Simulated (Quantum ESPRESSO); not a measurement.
# Near-edge structure at the O K edge of LaGaO3 (Pm-3m), part 2 of 4

What does one-electron theory with a core hole give for the O K edge of LaGaO3 (Pm-3m)?

Quantum ESPRESSO 7.5; X-ray absorption near-edge structure, plane-wave PAW LDA, one-electron final states by a Lanczos continued fraction.

So far. Step 2 (The field without a hole): The mesh shows a gap of 3.34 eV, so the hole is first treated in a charged cell, without the excited electron. Step 3 (Spectrum without a core hole, O atom 3): Main maxima below 24 eV (height): 4.1 eV (2.19), 9.6 eV (1.77), 11.0 eV (1.60), 12.0 eV (1.67), 19.3 eV (0.84) and 21.7 eV (0.47). A K edge sees empty p states on the absorber.

## 6. The atom with a core hole

Level of this step: all-electron atom with a core hole and its PAW potential, LDA, scalar-relativistic (Quantum ESPRESSO).

The frozen core must hold the hole, so the absorber gets a data set of its own.

Contents of O.lda-n-kjpaw-1sch.ld1.in:

```
&input
   title='O', zed=8., rel=1, iswitch=3, dft='PZ',
   config='1s1 2s2 2p5'
/
&inputp
   file_pseudopw='O.lda-n-kjpaw-1sch.UPF', author='',
   lpaw=.true.,
   pseudotype=3,
   lloc=-1,
   rcloc=1.1,
   which_augfun='PSQ',
   rmatch_augfun_nc=.true.,
   nlcc=.true.,
   new_core_ps=.true.,
   rcore=0.7,
   tm=.true.,
   zval=7,
   lgipaw_reconstruction=.true., use_paw_as_gipaw=.true.
/
4
2S  1  0  2.00  0.00  1.00  1.30  0.0
2S  1  0  0.00  1.00  1.00  1.30  0.0
2P  2  1  5.00  0.00  0.90  1.35  0.0
2P  2  1  0.00  0.05  0.90  1.35  0.0
```

Launch:

```bash
$ ld1.x < O.lda-n-kjpaw-1sch.ld1.in > O.lda-n-kjpaw-1sch.ld1.out
```

What it wrote:

```text
     [... banner and references ...]
PAW data will be used for GIPAW calculation
     --------------------------- All-electron run ----------------------------

     O
     scalar relativistic calculation

     atomic number is  8.00
     dft =PZ   lsd =0 sic =0 latt =0  beta=0.20 tr2=1.0E-14
     Exchange-correlation= PZ
                           (   1   1   0   0   0   0   0)
     mesh =1095 r(mesh) =  99.04343 a.u. xmin = -7.00 dx = 0.01250
     1 Ry =  13.60569312 eV, c = 137.03599908

     n l     nl                  e(Ry)          e(Ha)          e(eV)
     1 0     1S 1( 1.00)       -41.9355       -20.9678      -570.5619
     2 0     2S 1( 2.00)        -1.9275        -0.9637       -26.2246
     2 1     2P 1( 5.00)        -0.8665        -0.4332       -11.7888

     final scf error:  4.0E-15 reached in  24 iterations

     Etot =    -110.050736 Ry,     -55.025368 Ha,   -1497.316544 eV

     Ekin =     109.503055 Ry,      54.751527 Ha,    1489.864957 eV
     Encl =    -270.735536 Ry,    -135.367768 Ha,   -3683.544616 eV
     Eh   =      63.959833 Ry,      31.979916 Ha,     870.217855 eV
     Exc  =     -12.778088 Ry,      -6.389044 Ha,    -173.854739 eV

     normalization and overlap integrals

     s(1S/1S) =  1.000000  <r> =   0.1934  <r2> =    0.0503  r(max) =   0.1266
     s(1S/2S) = -0.000240
     s(2S/2S) =  1.000000  <r> =   1.0741  <r2> =    1.4086  r(max) =   0.8151
     s(2P/2P) =  1.000000  <r> =   1.0981  <r2> =    1.6070  r(max) =   0.7104

     ------------------------ End of All-electron run ------------------------

     --------------------- Generating PAW atomic setup --------------------

      Generating local potential from pseudized AE potential:
      Matching radius rcloc =   1.1000

[...]
(   1   1   0   0   0   0   0)
     mesh =1095 r(mesh) =  99.04343 a.u. xmin = -7.00 dx = 0.01250
     1 Ry =  13.60569312 eV, c = 137.03599908

     n l     nl                  e(Ry)          e(Ha)          e(eV)
[...]
final scf error:  4.0E-15 reached in  24 iterations

     Etot =    -110.050736 Ry,     -55.025368 Ha,   -1497.316544 eV

     Ekin =     109.503055 Ry,      54.751527 Ha,    1489.864957 eV
     Encl =    -270.735536 Ry,    -135.367768 Ha,   -3683.544616 eV
     Eh   =      63.959833 Ry,      31.979916 Ha,     870.217855 eV
     Exc  =     -12.778088 Ry,      -6.389044 Ha,    -173.854739 eV

     normalization and overlap integrals

     s(1S/1S) =  1.000000  <r> =   0.1934  <r2> =    0.0503  r(max) =   0.1266
     s(1S/2S) = -0.000240
     s(2S/2S) =  1.000000  <r> =   1.0741  <r2> =    1.4086  r(max) =   0.8151
     s(2P/2P) =  1.000000  <r> =   1.0981  <r2> =    1.6070  r(max) =   0.7104

     ------------------------ End of All-electron run ------------------------

     ---------------------- Testing the pseudopotential ----------------------

     O
     scalar relativistic calculation

     atomic number is  8.00   valence charge is  7.00
     dft = SLA  PZ   NOGX NOGC   lsd =0 sic =0 latt =0  beta=0.20 tr2=1.0E-14
     mesh =1095 r(mesh) =  99.04343 xmin = -7.00 dx = 0.01250

     n l     nl             e AE (Ry)        e PS (Ry)    De AE-PS (Ry)
     1 0     2S   1( 2.00)       -1.92747       -1.92748        0.00000
     2 1     2P   1( 5.00)       -0.86646       -0.86647        0.00001

     eps = 5.7E-18  iter =  4

     Etot =    -110.050736 Ry,     -55.025368 Ha,   -1497.316544 eV
     Etotps =   -50.907907 Ry,     -25.453954 Ha,    -692.637362 eV

     Ekin =      48.297585 Ry,      24.148792 Ha,     657.122117 eV
     Encl =    -128.150435 Ry,     -64.075217 Ha,   -1743.575486 eV
     Ehrt =      41.723026 Ry,      20.861513 Ha,     567.670689 eV
     Ecxc =     -12.778083 Ry,      -6.389042 Ha,    -173.854681 eV
     (Ecc =      -0.066544 Ry,      -0.033272 Ha,      -0.905381 eV)

     ---------------------- End of pseudopotential test ----------------------
```

The job ended after 0.64 s (1 MPI rank of Arm Neoverse V1, shared host; peak memory 0.12 GiB).

Removing the core electron and adding it to the valence shell costs the free atom 530.6 eV.

## 7. Supercell with FCH, O atom 3

The holes are 5.5 Å apart. The excited electron is left out and a uniform background balances the charge.

Contents of scf.in:

```
&control
   calculation='scf', prefix='x', pseudo_dir='../pp', outdir='tmp', tprnfor=.true.
/
&system
   ibrav=0, nat=10, ntyp=4, nbnd=46
   ecutwfc=75, ecutrho=560
   occupations='fixed'
   tot_charge=1
/
&electrons
   conv_thr=1.0e-07, electron_maxstep=120
   mixing_beta=0.5
/
ATOMIC_SPECIES
La 1.0 La.lda-spfn-kjpaw.UPF
Ga 1.0 Ga.lda-dnl-kjpaw.UPF
O0 1.0 O.lda-n-kjpaw-1sch.UPF
O 1.0 O.lda-n-kjpaw.UPF
CELL_PARAMETERS angstrom
  3.91345600 0.00000000 3.91345600
  0.00000000 3.91345600 3.91345600
  -3.91345600 0.00000000 3.91345600
ATOMIC_POSITIONS crystal
La   0.25000000 0.50000000 0.75000000
La   0.75000000 0.50000000 0.25000000
Ga   0.00000000 0.00000000 0.00000000
Ga   0.50000000 0.00000000 0.50000000
O0   0.25000000 0.00000000 0.75000000
O    0.75000000 0.00000000 0.25000000
O    0.25000000 0.00000000 0.25000000
O    0.75000000 0.00000000 0.75000000
O    0.75000000 0.50000000 0.75000000
O    0.25000000 0.50000000 0.25000000
K_POINTS automatic
5 5 5 0 0 0
```

Launch:

```bash
$ OMP_NUM_THREADS=1 mpirun --oversubscribe --bind-to none -np 4 pw.x -nk 4 -in scf.in > scf.out
```

What it wrote:

```text
     [... banner and references ...]
[banner, memory and clock lines left out]
using ibrav=0 with symmetry is DISCOURAGED, use correct ibrav instead

     G-vector sticks info

     bravais-lattice index     =            0
     lattice parameter (alat)  =      10.4586  a.u.
     unit-cell volume          =     808.9245 (a.u.)^3
     number of atoms/cell      =           10
     number of atomic types    =            4
     number of electrons       =        84.00
     number of Kohn-Sham states=           46
     kinetic-energy cutoff     =      75.0000  Ry
     charge density cutoff     =     560.0000  Ry
     scf convergence threshold =      1.0E-07
     mixing beta               =       0.5000
     number of iterations used =            8  plain     mixing
     Exchange-correlation= SLA  PZ   NOGX NOGC
                           (   1   1   0   0   0   0   0)

     celldm(1)=  10.458618  celldm(2)=   0.000000  celldm(3)=   0.000000
     celldm(4)=   0.000000  celldm(5)=   0.000000  celldm(6)=   0.000000

     crystal axes: (cart. coord. in units of alat)
               a(1) = (   0.707107   0.000000   0.707107 )
               a(2) = (   0.000000   0.707107   0.707107 )
               a(3) = (  -0.707107   0.000000   0.707107 )

     reciprocal axes: (cart. coord. in units 2 pi/alat)
               b(1) = (  0.707107 -0.707107  0.707107 )
               b(2) = (  0.000000  1.414214 -0.000000 )
               b(3) = ( -0.707107 -0.707107  0.707107 )

     PseudoPot. #1 for La:     Pseudo is Projector augmented-wave + core cor, Zval = 11.0

     PseudoPot. #2 for Ga:     Pseudo is Projector augmented-wave + core cor, Zval = 13.0

     ../pp/O.lda-n-kjpaw-1sch.UPF
[...]
total energy              =   -1692.43138369 Ry
     estimated scf accuracy    <       0.00000014 Ry

     iteration # 14     ecut=    75.00 Ry     beta= 0.50
     Davidson diagonalization with overlap
     ethr =  1.28E-10,  avg # of iterations =  4.9

     End of self-consistent calculation

          k = 0.0000 0.0000 0.0000 (  8801 PWs)   bands (ev):

   -19.6321 -19.4759 -10.2456  -6.2220  -5.1949  -5.1554  -5.1554  -4.8580
    -3.7384  -3.7384  -3.5373  -3.1067  -3.1067  -3.0463  -2.0577  -1.8426
    -1.5570  -1.5570  -1.5401  -1.5401  -1.4752  -1.4518  -0.6855  -0.4243
     1.8103   4.8388   4.8388   4.9904   7.0872   7.0872   9.1109   9.1394
     9.5038   9.5038   9.8015  10.3906  10.3906  10.9402  11.0845  11.1483
    11.1966  11.1966  13.7562  14.3389  14.4716  15.0775

     [... bands of 17 further k-points ...]

     highest occupied, lowest unoccupied level (ev):    11.1966   13.7562

!    total energy              =   -1692.43138372 Ry
     total all-electron energy =    -42573.896001 Ry
     estimated scf accuracy    <       0.00000004 Ry

     The total energy is the sum of the following terms:
     one-electron contribution =    -235.65795516 Ry
     hartree contribution      =     195.92345380 Ry
     xc contribution           =    -275.30425721 Ry
     ewald contribution        =    -484.84798197 Ry
     one-center paw contrib.   =    -892.54464318 Ry

     convergence has been achieved in  14 iterations

     Forces acting on atoms (cartesian axes, Ry/au):

     atom    1 type  1   force =    -0.00000000   -0.00000000    0.00000000
     atom    2 type  1   force =    -0.00000000   -0.00000000   -0.00000000
     atom    3 type  2   force =    -0.11595173    0.00000000   -0.00000000
[...]
atom    9 type  4   force =     0.00000000   -0.00000000    0.00000000
     atom   10 type  4   force =     0.00000000   -0.00000000    0.00000000

     Total force =     0.163981     Total SCF correction =     0.000102

     XML data file, charge density, pseudopotentials, collected wavefunctions
```

Run time: 2.1 min. Hardware: 4 MPI ranks; peak memory 0.63 GiB; 8.4 min of CPU time.

Energy with the hole: -579247.364 eV, cores included.

## 8. Spectrum with FCH, O atom 3

The Lanczos recursion gives the spectrum without computing empty bands; each polarisation needs a run of its own on the full k mesh. xe0 is set between filled and empty states, and states below it are cut. The file of filecore holds the core orbital, taken from the hole-free data set.

Contents of xspectra.in:

```
&input_xspectra
   calculation='xanes_dipole', edge='K'
   prefix='x', outdir='tmp', xiabs=3, xe0=12.4764
   xonly_plot=.false., x_save_file='xanes.sav'
   xniter=3000, xcheck_conv=20, xerror=0.005
   xcoordcrys=.false., xepsilon(1)=1, xepsilon(2)=0, xepsilon(3)=0
/
&plot
   xnepoint=413, xemin=-10, xemax=45, terminator=.true., cut_occ_states=.true.
   xgamma=0.4
/
&pseudos
   filecore='../O.wfc'
/
&cut_occ
   cut_desmooth=0.1, cut_stepl=0.05, cut_stepu=0.05, cut_ierror=1e-5
/
6 6 6 0 0 0
```

xspectra_1.in, as its differences from xspectra.in of step 8:

```diff
@@ -5,3 +5,3 @@
    xniter=3000, xcheck_conv=20, xerror=0.005
-   xcoordcrys=.false., xepsilon(1)=1, xepsilon(2)=0, xepsilon(3)=0
+   xcoordcrys=.false., xepsilon(1)=0, xepsilon(2)=1, xepsilon(3)=0
 /
```

Launch:

```bash
$ OMP_NUM_THREADS=1 mpirun --oversubscribe --bind-to none -np 4 xspectra.x -nk 4 -in xspectra.in > xspectra.out
```

What it wrote:

```text
     [... banner and references ...]
Reading input_file

     calculation: xanes_dipole

     xepsilon  [cartesian coordinates]:   1.000000   0.000000   0.000000

     xonly_plot: FALSE
        => complete calculation: Lanczos + spectrum plot

     filecore (core-wavefunction file): ../O.wfc

     main plot parameters:
        cut_occ_states: TRUE
        gamma_mode:  constant
        -> using xgamma [eV]:  0.40
        xemin [eV]: -10.00
        xemax [eV]:  45.00
        xnepoint:  413
        xe0 [eV]:  12.476400 (energy zero read in input file)

     WARNING: variable ef_r is obsolete

                      Reading SCF save directory: x.save

     tmp/x.save/

     Exchange-correlation= PZ
                           (   1   1   0   0   0   0   0)

     G-vector sticks info

                           Getting the Fermi energy

     From SCF save directory:
        ehomo [eV]:   11.1966 (highest occupied level)
        elumo [eV]:   13.7562 (lowest occupied level)
        ef    [eV]:   11.1966

     -> ef (in eV) will be written in x_save_file

                           Energy zero of the spectrum

     -> ef will NOT be used as energy zero of the spectrum
       (because xe0 read in input file)

     G-vector sticks info

     bravais-lattice index     =            0
     lattice parameter (alat)  =      10.4586  a.u.
     unit-cell volume          =     808.9245 (a.u.)^3
     number of atoms/cell      =           10
     number of atomic types    =            4
     number of electrons       =        84.00
     number of Kohn-Sham states=           46
     kinetic-energy cutoff     =      75.0000  Ry
     charge density cutoff     =     560.0000  Ry
     Exchange-correlation= PZ
                           (   1   1   0   0   0   0   0)

     celldm(1)=  10.458618  celldm(2)=   0.000000  celldm(3)=   0.000000
     celldm(4)=   0.000000  celldm(5)=   0.000000  celldm(6)=   0.000000

     crystal axes: (cart. coord. in units of alat)
               a(1) = (   0.707107   0.000000   0.707107 )
               a(2) = (   0.000000   0.707107   0.707107 )
               a(3) = (  -0.707107   0.000000   0.707107 )

     reciprocal axes: (cart. coord. in units 2 pi/alat)
               b(1) = (  0.707107 -0.707107  0.707107 )
               b(2) = (  0.000000  1.414214 -0.000000 )
               b(3) = ( -0.707107 -0.707107  0.707107 )

     PseudoPot. #1 for La:     Pseudo is Projector augmented-wave + core cor, Zval = 11.0

     PseudoPot. #2 for Ga:     Pseudo is Projector augmented-wave + core cor, Zval = 13.0

     ../pp/O.lda-n-kjpaw-1sch.UPF
     Pseudo is Projector augmented-wave + core cor, Zval =  7.0
     Shape of augmentation charge: PSQ
     Using radial grid of 1095 points,  4 beta functions with:
                l(1) =   0
                l(2) =   0
                l(3) =   1
                l(4) =   1
     Q(r) pseudized with 0 coefficients

     ../pp/O.lda-n-kjpaw.UPF
     Pseudo is Projector augmented-wave + core cor, Zval =  6.0
     Shape of augmentation charge: PSQ
     Using radial grid of 1095 points,  4 beta functions with:
                l(1) =   0
                l(2) =   0
                l(3) =   1
                l(4) =   1
     Q(r) pseudized with 0 coefficients

     atomic species   valence    mass     pseudopotential
     La               11.00     1.00000     La( 1.00)
     Ga               13.00     1.00000     Ga( 1.00)
     O0                7.00     1.00000     O ( 1.00)
     O                 6.00     1.00000     O ( 1.00)

     16 Sym. Ops., with inversion, found

   Cartesian axes

     site n.     atom                  positions (alat units)
         1        La     tau(   1) = (  -0.3535534   0.3535534   1.0606602  )
         2        La     tau(   2) = (   0.3535534   0.3535534   1.0606602  )
         3        Ga     tau(   3) = (   0.0000000   0.0000000   0.0000000  )
         4        Ga     tau(   4) = (   0.0000000   0.0000000   0.7071068  )
         5        O0     tau(   5) = (  -0.3535534   0.0000000   0.7071068  )
         6        O      tau(   6) = (   0.3535534   0.0000000   0.7071068  )
         7        O      tau(   7) = (   0.0000000   0.0000000   0.3535534  )
         8        O      tau(   8) = (   0.0000000   0.0000000   1.0606602  )
         9        O      tau(   9) = (   0.0000000   0.3535534   1.4142136  )
        10        O      tau(  10) = (   0.0000000   0.3535534   0.7071068  )

     number of k points=   216

     Number of k-points >= 100: set verbosity='high' to print them.

     Dense  grid:   180983 G-vectors     FFT dimensions: (  80,  80,  80)

     Smooth grid:    70913 G-vectors     FFT dimensions: (  60,  60,  60)

     The potential is recalculated from file :
     tmp/x.save/charge-density

     Starting wfcs are   82 atomic wfcs
     Checking if some PAW data can be deallocated...

               Reading core wavefunction file for the absorbing atom

     ../O.wfc successfully read

                              Attributing the PAW radii
                     for the absorbing atom [units: Bohr radius]

        PAW proj 1: r_paw(l= 0)= 1.95  (1.5*r_cut)
        PAW proj 2: r_paw(l= 0)= 1.95  (1.5*r_cut)
        PAW proj 3: r_paw(l= 1)= 2.03  (1.5*r_cut)
        PAW proj 4: r_paw(l= 1)= 2.03  (1.5*r_cut)

        NB: The calculation will not necessary use all these r_paw values.
            - For a edge in the electric-dipole approximation,
              only the r_paw(l=1) values are used.
            - For a K edge in the electric-quadrupole approximation,
              only the r_paw(l=2) values are used.

            - For a L2 or L3 edge in the electric-quadrupole approximation,

              all projectors (s, p and d) are used.

                          Starting XANES calculation
                     in the electric dipole approximation

     Method of calculation based on the Lanczos recursion algorithm
        - STEP 1: Construction of a kpoint-dependent Lanczos basis,
          in which the Hamiltonian is tridiagonal (each 'iter'
          corresponds to the calculation of one more Lanczos vector)
        - STEP 2: Calculation of the cross-section as a continued fraction
          averaged over the k-points.

     ... Begin STEP 1 ...

        Radial transition matrix element(s) used in the calculation of the
        initial vector of the Lanczos basis (|tilde{phi}_abs> normalized)
        | For PAW proj. (l=1) #1: radial matrix element =   0.161351071
        | For PAW proj. (l=1) #2: radial matrix element =   0.207521030

NB: the    54 k-point are not all listed below because npool=  4
        |-------------------------------------------------------------
        ! k-point #     1:  ( 0.0000,  0.0000,  0.0000),  0.0093,   1
        |-------------------------------------------------------------
 okvan= T
        |   Norm of the initial Lanczos vector: 0.11137243E+00
        |   Estimated error at iter     20:   1.00562456
        |   Estimated error at iter     40:   0.78550182
        |   Estimated error at iter     60:   0.77309948
        |   Estimated error at iter     80:   0.16855284
        |   Estimated error at iter    100:   0.01341536
[...]
!   => CONVERGED at iter    140 with error=  0.00085011
        |-------------------------------------------------------------
        ! k-point #     2:  (-0.1179, -0.1179,  0.1179),  0.0093,   1
        |-------------------------------------------------------------
 okvan= T
        |   Norm of the initial Lanczos vector: 0.11137258E+00
[...]
!   => CONVERGED at iter    380 with error=  0.00448599
        |-------------------------------------------------------------
     [... 51 further k-points ...]
        ! k-point #    54:  (-0.4714, -0.2357,  0.7071),  0.0093,   1
        |-------------------------------------------------------------
 okvan= T
        |   Norm of the initial Lanczos vector: 0.11137253E+00
[...]
|   Estimated error at iter    340:   0.00919907
        |   Estimated error at iter    360:   0.01600433
        |   Estimated error at iter    380:   0.00560411
        !   => CONVERGED at iter    400 with error=  0.00401583

     Results of STEP 1 successfully written in x_save_file
     x_save_file name:
     ->  xanes.sav
     x_save_file version:  2

     ... End STEP 1 ...

     ... Begin STEP 2 ...

     The spectrum is calculated using the following parameters:
        xe0 [eV]:   12.4764
        the occupied states are elimintate from the spectrum
        xemin [eV]: -10.00
        xemax [eV]:  45.00
        xnepoint:  413
        constant broadening parameter [eV]:    0.400
        Core level energy [eV]:  -543.1
         (from electron binding energy of neutral atoms in X-ray data booklet)

     Cross-section successfully written in xanes.dat

     ... End STEP 2 ...

                                END JOB XSpectra
```

Elapsed: 6.9 min, on 4 MPI ranks; peak memory 0.52 GiB.

The O K spectrum, O atom 3, full core hole (charged cell) (energy from the lowest empty level; intensity scaled to a mean of 1 over the first 20 eV; the points at xe0, where the cut of filled states can leave a spike, are interpolated):

```tsv
E (eV)	intensity
-2.0	0.05
-0.5	0.11
1.0	0.61
2.5	1.52
4.0	1.75
5.5	0.80
7.0	0.74
8.5	1.76
10.0	1.36
11.5	1.29
13.0	1.07
14.5	0.45
16.0	0.33
17.5	0.58
19.0	0.81
20.5	0.54
22.0	0.47
23.5	0.41
25.0	0.55
26.5	0.52
28.0	0.76
29.5	1.09
31.0	0.95
```

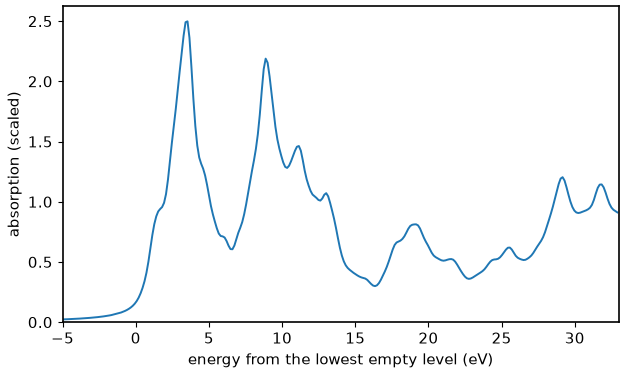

The O K edge, O atom 3, full core hole (charged cell): main maxima at 3.5, 8.9 and 11.1 eV.

Main maxima below 24 eV (height): 3.5 eV (2.50), 8.9 eV (2.19), 11.1 eV (1.46), 13.0 eV (1.07) and 19.2 eV (0.81). 

The hole costs E(hole) − E(ground) = 520.53 eV, and the lowest empty level of the hole cell lies at 13.76 eV, which puts the zero at 534.28 eV. One term is added: -8.83 eV, since the hole is spin-paired here and a spin-polarised one costs that much less in the free atom (computed apart). The photon energy is then 525.45 eV. The functional and the charged cell's background leave an error in such absolute values: in the free atom LDA prices this hole 4.1 eV below PBE (computed apart), and PBE is itself good to a few eV.

[end of part 2 of 4]

[Banner, clock and machine lines of the logs are left out without a mark of their own.]

[Logs are printed without paths, hosts, clocks, repeated set-up lines and the standing remarks that a program may print on its own settings, such as how far it seeks lower states.]

[Hosts, paths, dates, database ids (printed as entryN), source tags and the programs' standing remarks are cut or masked in the printed files.]

[Lists of maxima count a maximum above −3 eV only where it reaches 4 % of the highest in the window and stands out from its surroundings by 2 % of it (1.5 % where it reaches 55 %); shoulders and weaker maxima are passed over, and of the rest the first, up to two pre-edge ones and the few strongest are named.]
